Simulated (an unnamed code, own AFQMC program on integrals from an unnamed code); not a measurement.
# GeH₄+ (doublet): AFQMC on the coupled-cluster ladder, 6-31G

How near does AFQMC come to the top of the ladder for GeH₄+ (doublet)?

Method: 6-31G, frozen cores; program: unnamed code, Gaussian basis, and an in-house AFQMC program on its integrals; all values are calculated.

To be run: Full CI; PBE (unrestricted); r2SCAN (unrestricted); PBE0 (unrestricted); B3LYP (unrestricted); wB97M-V (unrestricted); B2PLYP (unrestricted); CCSD(T) on UHF; CCSDT(Q) on UHF; Phaseless AFQMC, single-determinant trial on UHF; Free-projection AFQMC, CISD trial on UHF; Phaseless AFQMC, CISD trial on UHF.

3 further runs of the same task are left out: 3 that didn't finish.

### 1 The geometry

The geometry is a PBE0/def2-TZVP stationary point (not a proven minimum). No spin-orbit coupling is included. The filled d shell of Ge may be among the frozen orbitals whatever the setting's name suggests; the logs give the count.

5 atoms, charge 1, spin multiplicity 2.

Atoms are counted from 1 here; the program's logs count them from 0.

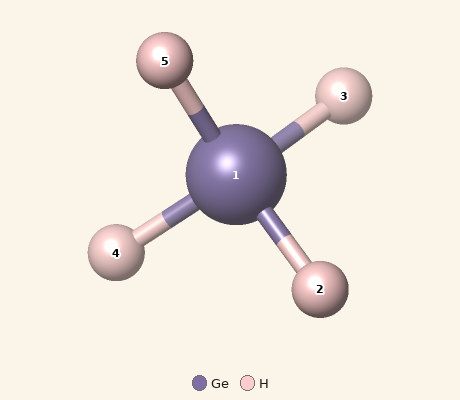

The structure; germanium purple, hydrogen pink; atoms are numbered from 1 in the order of the file.

Coordinates:

| atom | x (Å) | y (Å) | z (Å) |
| --- | --- | --- | --- |
| Ge1 | 0.0000 | 0.0000 | 0.0000 |
| H2 | 0.5613 | 1.0339 | 1.0326 |
| H3 | -0.5699 | -1.0297 | 1.0321 |
| H4 | -0.5592 | 1.0308 | -1.0368 |
| H5 | 0.5678 | -1.0351 | -1.0279 |

### 2 Full CI

Input file in.yaml:

```yaml
crystal:
  periodic: [false, false, false]
  atoms:
    - {symbol: Ge, position_ang: [0.000000, 0.000000, 0.000000]}
    - {symbol: H, position_ang: [0.561303, 1.033925, 1.032591]}
    - {symbol: H, position_ang: [-0.569863, -1.029690, 1.032135]}
    - {symbol: H, position_ang: [-0.559224, 1.030817, -1.036818]}
    - {symbol: H, position_ang: [0.567783, -1.035053, -1.027908]}
basis:
  gaussian: {orbitals: 6-31G}
total_charge: 1
magnetization: {spin_polarized: false, initial_magnetization: 1}
correlation: {method: fci, electrons: outside_noble_gas}
```

Started as:

```console
> dft run in.yaml --threads 1 --pin off --events-out ev --progress --plain --max-ram 1843MiB
```

Standard output:

```text
Functional definition: HF
  name "HF"
  cite "Fock, Z. Phys. 61, 126 (1930) doi:10.1007/BF01340294"
  parent pbe
  exchange = exact_x
  correlation = 0
664 factors; integrals over basis functions are off by at most 7.9e-8 eV
mean field evaluation 1: about -56514.8824 eV, gradient 7.0e0 eV
mean field evaluation 2: about -56514.9103 eV, gradient 7.1e0 eV
mean field evaluation 4: about -56515.1661 eV, gradient 5.7e-1 eV
mean field evaluation 8: about -56515.1660 eV, gradient 1.9e-5 eV
mean field evaluation 16: about -56515.1395 eV, gradient 1.6e0 eV
mean field -56515.16602374 eV, -2076.8940440169 hartree, gradient 2.5e-7 eV, S^2 0.750000; 2 other end points of the search recorded, 0 dependent functions left out
mean field evaluation 32: about -56515.3257 eV, gradient 6.6e-1 eV
14 core orbitals not correlated: weight in the atoms' cores, before any rotation towards them, 0.997 or more for the frozen orbitals, at most 0.002 for the correlated occupied ones
reference -56515.16602374 eV, -2076.8940440169 hartree; 4, 3 occupied and 19, 20 virtual orbitals, 664 factors
state -56517.77336424 eV, -2076.9898620130 hartree
Total energy: -56517.77336424 eV, -2076.9898620130 hartree
```

Run time: 29 s. Hardware: 1 thread of Arm Neoverse V1, shared host; peak memory 0.48 GiB.

From the report: 3,921,185 determinants, symmetry A1.

### 3 PBE (unrestricted)

Changes to in.yaml since step 2:

```diff
@@ -11,3 +11,4 @@
 total_charge: 1
-magnetization: {spin_polarized: false, initial_magnetization: 1}
-correlation: {method: fci, electrons: outside_noble_gas}
+magnetization: {spin_polarized: true, initial_magnetization: 1}
+hamiltonian: {xc: {name: PBE}}
+output: {orbitals: {seedname: orbitals}}
```

The command is unchanged.

Standard output:

```text
Functional definition: PBE
  name "PBE"
  cite "Perdew, Burke & Ernzerhof, Phys. Rev. Lett. 77, 3865 (1996) doi:10.1103/PhysRevLett.77.3865"
  parent pbe
  parameter kappa = 0.804
  parameter beta = 0.06672455060314922
  exchange = pbe_x(kappa = kappa, mu = beta*pi^2/3)
  correlation = pbe_c(beta = beta)
378 factors; integrals over basis functions are off by at most 3.8e-4 eV
mean field evaluation 1: about -56552.5039 eV, gradient 6.9e0 eV
mean field evaluation 2: about -56552.7869 eV, gradient 2.9e0 eV
mean field evaluation 4: about -56552.8458 eV, gradient 3.2e-1 eV
mean field evaluation 8: about -56552.8345 eV, gradient 4.4e-4 eV
mean field -56552.83451831 eV, -2078.2783356599 hartree, gradient 7.8e-7 eV, S^2 0.752227; 0 other end points of the search recorded, 0 dependent functions left out
reference -56552.83454902 eV, -2078.2783367884 hartree; 18, 17 occupied and 19, 20 virtual orbitals, 378 factors
Total energy: -56552.83454902 eV, -2078.2783367884 hartree
```

Run time: 0.96 s. Hardware: 1 thread of Arm Neoverse V1, shared host.

From the report: ⟨S²⟩ of the determinant 0.752 (pure doublet: 0.75).

### 4 r2SCAN (unrestricted)

Changes to in.yaml since step 3:

```diff
@@ -12,3 +12,2 @@
 magnetization: {spin_polarized: true, initial_magnetization: 1}
-hamiltonian: {xc: {name: PBE}}
-output: {orbitals: {seedname: orbitals}}
+hamiltonian: {xc: {name: r2SCAN}}
```

Same command.

Standard output:

```text
Functional definition: r2SCAN
  name "r2SCAN"
  cite "Furness, Kaplan, Ning, Perdew & Sun, J. Phys. Chem. Lett. 11, 8208 (2020) doi:10.1021/acs.jpclett.0c02405"
  cite "Furness, Kaplan, Ning, Perdew & Sun, J. Phys. Chem. Lett. 11, 9248 (2020) doi:10.1021/acs.jpclett.0c03077"
  parent r2scan
  parameter k0 = 0.174
  parameter k1 = 0.065
  parameter a1 = 4.9479
  exchange = r2scan_x(k0 = k0, k1 = k1, a1 = a1)
  correlation = r2scan_c
378 factors; integrals over basis functions are off by at most 3.8e-4 eV
mean field evaluation 1: about -56560.8337 eV, gradient 5.1e0 eV
mean field evaluation 2: about -56561.0110 eV, gradient 1.9e0 eV
mean field evaluation 4: about -56561.0431 eV, gradient 2.8e-1 eV
mean field evaluation 8: about -56561.0358 eV, gradient 4.8e-3 eV
mean field -56561.03583856 eV, -2078.5797286201 hartree, gradient 1.4e-5 eV, S^2 0.755935; 0 other end points of the search recorded, 0 dependent functions left out
reference -56561.03584870 eV, -2078.5797289928 hartree; 18, 17 occupied and 19, 20 virtual orbitals, 378 factors
Total energy: -56561.03584870 eV, -2078.5797289928 hartree
```

It took 2.1 s on 1 thread of Arm Neoverse V1, shared host.

From the report: ⟨S²⟩ of the determinant 0.756 (pure doublet: 0.75).

### 5 PBE0 (unrestricted)

Changes to in.yaml since step 4:

```diff
@@ -12,2 +12,3 @@
 magnetization: {spin_polarized: true, initial_magnetization: 1}
-hamiltonian: {xc: {name: r2SCAN}}
+hamiltonian: {xc: {name: PBE0}}
+output: {orbitals: {seedname: orbitals}}
```

Launched as before.

Standard output:

```text
Functional definition: PBE0
  name "PBE0"
  cite "Adamo & Barone, J. Chem. Phys. 110, 6158 (1999) doi:10.1063/1.478522"
  cite "Perdew, Burke & Ernzerhof, Phys. Rev. Lett. 77, 3865 (1996) doi:10.1103/PhysRevLett.77.3865"
  parent pbe
  parameter a = 0.25
  parameter kappa = 0.804
  parameter beta = 0.06672455060314922
  exchange = (1 - a)*pbe_x(kappa = kappa, mu = beta*pi^2/3) + a*exact_x
  correlation = pbe_c(beta = beta)
378 factors; integrals over basis functions are off by at most 3.8e-4 eV
mean field evaluation 1: about -56554.1904 eV, gradient 4.2e0 eV
mean field evaluation 2: about -56554.3153 eV, gradient 1.4e0 eV
mean field evaluation 4: about -56554.3447 eV, gradient 7.4e-1 eV
mean field evaluation 8: about -56554.3468 eV, gradient 1.6e-2 eV
mean field evaluation 16: about -56554.3468 eV, gradient 1.7e-5 eV
mean field -56554.34678790 eV, -2078.3339105422 hartree, gradient 5.2e-6 eV, S^2 0.755891; 0 other end points of the search recorded, 0 dependent functions left out
reference -56554.34680971 eV, -2078.3339113439 hartree; 18, 17 occupied and 19, 20 virtual orbitals, 378 factors
Total energy: -56554.34680971 eV, -2078.3339113439 hartree
```

It took 1.2 s on 1 thread of Arm Neoverse V1, shared host.

From the report: ⟨S²⟩ of the determinant 0.756 (pure doublet: 0.75).

### 6 B3LYP (unrestricted)

Changes to in.yaml since step 5:

```diff
@@ -12,3 +12,2 @@
 magnetization: {spin_polarized: true, initial_magnetization: 1}
-hamiltonian: {xc: {name: PBE0}}
-output: {orbitals: {seedname: orbitals}}
+hamiltonian: {xc: {name: B3LYP}}
```

The command is unchanged.

Standard output:

```text
Functional definition: B3LYP
  name "B3LYP"
  cite "Stephens, Devlin, Chabalowski & Frisch, J. Phys. Chem. 98, 11623 (1994) doi:10.1021/j100096a001"
  cite "Becke, Phys. Rev. A 38, 3098 (1988) doi:10.1103/PhysRevA.38.3098"
  cite "Lee, Yang & Parr, Phys. Rev. B 37, 785 (1988) doi:10.1103/PhysRevB.37.785"
  cite "Vosko, Wilk & Nusair, Can. J. Phys. 58, 1200 (1980) doi:10.1139/p80-159"
  parameter a0 = 0.2
  parameter ax = 0.72
  parameter ac = 0.81
  exchange = (1 - a0 - ax)*slater_x + ax*b88_x + a0*exact_x
  correlation = (1 - ac)*vwn_rpa_c + ac*lyp_c
378 factors; integrals over basis functions are off by at most 3.8e-4 eV
mean field evaluation 1: about -56562.8494 eV, gradient 5.3e0 eV
mean field evaluation 2: about -56563.0323 eV, gradient 1.6e0 eV
mean field evaluation 4: about -56563.0526 eV, gradient 4.1e-1 eV
mean field evaluation 8: about -56563.0634 eV, gradient 7.0e-3 eV
mean field evaluation 16: about -56563.0634 eV, gradient 2.7e-5 eV
mean field -56563.06338706 eV, -2078.6542396532 hartree, gradient 9.4e-6 eV, S^2 0.755953; 0 other end points of the search recorded, 0 dependent functions left out
reference -56563.06357072 eV, -2078.6542464024 hartree; 18, 17 occupied and 19, 20 virtual orbitals, 378 factors
Total energy: -56563.06357072 eV, -2078.6542464024 hartree
```

It took 1.3 s on 1 thread of Arm Neoverse V1, shared host.

From the report: ⟨S²⟩ of the determinant 0.756 (pure doublet: 0.75).

### 7 wB97M-V (unrestricted)

Changes to in.yaml since step 6:

```diff
@@ -12,2 +12,3 @@
 magnetization: {spin_polarized: true, initial_magnetization: 1}
-hamiltonian: {xc: {name: B3LYP}}
+hamiltonian: {xc: {name: wB97M-V}}
+output: {orbitals: {seedname: orbitals}}
```

The command is unchanged.

Standard output:

```text
Functional definition: wB97M-V
  name "wB97M-V"
  cite "Mardirossian & Head-Gordon, J. Chem. Phys. 144, 214110 (2016) doi:10.1063/1.4952647"
  cite "Becke, J. Chem. Phys. 107, 8554 (1997) doi:10.1063/1.475007"
  cite "Vydrov & Van Voorhis, J. Chem. Phys. 133, 244103 (2010) doi:10.1063/1.3521275"
  # Of w^i u^j: cxij and so on, Table III.
  parameter omega = 0.3/bohr
  parameter cx = 0.15
  parameter cx01 = 1.007
  parameter cx10 = 0.259
  parameter css00 = 0.443
  parameter css04 = -1.437
  parameter css10 = -4.535
  parameter css20 = -3.390
  parameter css43 = 4.278
  parameter cos00 = 1.000
  parameter cos10 = 1.358
  parameter cos20 = 2.924
  parameter cos21 = -8.812
  parameter cos60 = -1.390
  parameter cos61 = 9.142
  parameter b = 6.0
  parameter c = 0.01
  gx(w, u) = 1 - cx + cx01*u + cx10*w
  gss(w, u) = css00 + css04*u^4 + css10*w + css20*w^2 + css43*w^4*u^3
  gos(w, u) = cos00 + cos10*w + (cos20 + cos21*u)*w^2 + (cos60 + cos61*u)*w^6
  exchange = spin_sum(e_x_unif_sr(omega)*gx(b97_w, b97_u_x)) + cx*exact_x_sr(omega) + exact_x_lr(omega)
  correlation = spin_sum(e_c_pw_mod_same_spin*gss(b97_w, b97_u_same))
      + integral(e_c_pw_mod_opposite_spin*gos(b97_w_opposite, b97_u_opposite)) + vv10(b, c)
378 factors; integrals over basis functions are off by at most 3.8e-4 eV
116 factors; integrals over basis functions are off by at most 1.6e-5 eV
mean field evaluation 1: about -56557.7300 eV, gradient 3.7e0 eV
mean field evaluation 2: about -56557.8238 eV, gradient 1.3e0 eV
mean field evaluation 4: about -56557.8336 eV, gradient 1.5e-1 eV
mean field evaluation 8: about -56557.8401 eV, gradient 1.0e-2 eV
mean field evaluation 16: about -56557.8401 eV, gradient 8.5e-6 eV
mean field -56557.84006552 eV, -2078.4622861271 hartree, gradient 8.7e-6 eV, S^2 0.756400; 0 other end points of the search recorded, 0 dependent functions left out
reference -56557.84010115 eV, -2078.4622874362 hartree; 18, 17 occupied and 19, 20 virtual orbitals, 378 factors
Total energy: -56557.84010115 eV, -2078.4622874362 hartree
```

Wall time 5.5 s (1 thread of Arm Neoverse V1, shared host).

From the report: ⟨S²⟩ of the determinant 0.756 (pure doublet: 0.75).

### 8 B2PLYP (unrestricted)

Changes to in.yaml since step 7:

```diff
@@ -12,3 +12,3 @@
 magnetization: {spin_polarized: true, initial_magnetization: 1}
-hamiltonian: {xc: {name: wB97M-V}}
-output: {orbitals: {seedname: orbitals}}
+hamiltonian: {xc: {name: B2PLYP}}
+correlation: {electrons: outside_noble_gas}
```

The command is unchanged.

Standard output:

```text
Functional definition: B2PLYP
  name "B2PLYP"
  cite "Grimme, J. Chem. Phys. 124, 034108 (2006) doi:10.1063/1.2148954"
  cite "Becke, Phys. Rev. A 38, 3098 (1988) doi:10.1103/PhysRevA.38.3098"
  cite "Lee, Yang & Parr, Phys. Rev. B 37, 785 (1988) doi:10.1103/PhysRevB.37.785"
  parameter a = 0.53
  parameter c = 0.27
  exchange = (1 - a)*b88_x + a*exact_x
  correlation = (1 - c)*lyp_c + c*(mp2_os + mp2_ss)
378 factors; integrals over basis functions are off by at most 3.8e-4 eV
mean field evaluation 1: about -56548.8598 eV, gradient 3.7e0 eV
mean field evaluation 2: about -56548.8555 eV, gradient 3.7e0 eV
mean field evaluation 4: about -56548.9884 eV, gradient 6.3e-1 eV
mean field evaluation 8: about -56548.9930 eV, gradient 7.6e-3 eV
mean field -56548.99297806 eV, -2078.1371616597 hartree, gradient 3.1e-6 eV, S^2 0.765575; 0 other end points of the search recorded, 0 dependent functions left out
14 core orbitals not correlated: weight in the atoms' cores, before any rotation towards them, 0.996 or more for the frozen orbitals, at most 0.002 for the correlated occupied ones
reference -56548.99309394 eV, -2078.1371659182 hartree; 4, 3 occupied and 19, 20 virtual orbitals, 378 factors
second order -2.09484000 eV of doubles, -0.00000000 eV of singles
Total energy: -56549.55870074 eV, -2078.1579515847 hartree
```

Run time: 1.1 s. Hardware: 1 thread of Arm Neoverse V1, shared host.

From the report: ⟨S²⟩ of the determinant 0.766 (pure doublet: 0.75).

(Part 1 of 2 ends here.)
